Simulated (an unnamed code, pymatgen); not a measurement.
# Lattice constants of MgB₂: measured and computed

MgB₂ in the hexagonal space group P6/mmm, with a = 3.082 Å and c = 3.515 Å, as measured (Physical Review, Serie 3. B - Condensed Matter 63, 2245221 (2001)). The cell and the atoms were relaxed at zero pressure with eight functionals in the unnamed code.

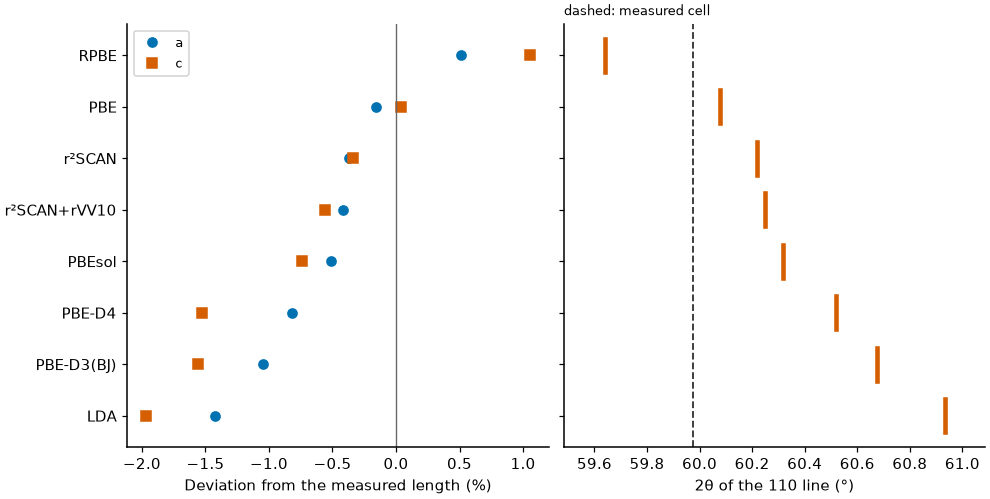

PBE comes closest to the measured volume (−0.3 %); LDA gives the smallest cell (−4.7 %) and RPBE the largest (+2.1 %). LDA, PBEsol and PBE follow in their usual order: LDA binds most strongly, PBE least. The dispersion correction in PBE-D3(BJ) makes the cell's volume 3.3 % smaller than with PBE alone, most of all along c. In a powder pattern that matters: with Cu Kα₁ radiation (1.5406 Å) the (110) line stands at 59.98° for the measured cell and between 59.64° and 60.93° for the computed ones. The computed cells leave out thermal expansion and zero-point motion, which usually make a real cell slightly larger; the temperature of the measurement isn't recorded.

| functional | a (Å) | c (Å) | volume (%) |
| --- | --- | --- | --- |
| measured | 3.082 | 3.515 |  |
| LDA | 3.038 | 3.446 | −4.7 |
| PBE-D3(BJ) | 3.050 | 3.460 | −3.6 |
| PBE-D4 | 3.057 | 3.461 | −3.1 |
| PBEsol | 3.066 | 3.489 | −1.8 |
| r²SCAN+rVV10 | 3.070 | 3.495 | −1.4 |
| r²SCAN | 3.071 | 3.503 | −1.1 |
| PBE | 3.078 | 3.516 | −0.3 |
| RPBE | 3.098 | 3.552 | +2.1 |

What the underlying runs cost (MgB2), all on 3 threads of Intel Xeon at 2.80GHz (Skylake/Cascade Lake), shared host:

| program | run | level | atoms | k-mesh | cutoff | wall time |
| --- | --- | --- | --- | --- | --- | --- |
| pymatgen | X-ray powder pattern | – | – | – | – | 4.3 s |
| unnamed code | cell relaxation | PBE | 3 | 12×12×9 | 420 eV | 7.1 s |
| unnamed code | cell relaxation | LDA | 3 | 12×12×9 | 420 eV | 14 s |
| unnamed code | cell relaxation | PBEsol | 3 | 12×12×9 | 420 eV | 14 s |
| unnamed code | cell relaxation | PBE-D3(BJ) | 3 | 12×12×9 | 420 eV | 16 s |
| unnamed code | cell relaxation | PBE-D4 | 3 | 12×12×9 | 420 eV | 27 s |
| unnamed code | cell relaxation | RPBE | 3 | 12×12×9 | 420 eV | 20 s |
| unnamed code | cell relaxation | r2SCAN | 3 | 12×12×9 | 500 eV | 10 s |
| unnamed code | cell relaxation | r2SCAN+rVV10 | 3 | 12×12×9 | 500 eV | 28 s |
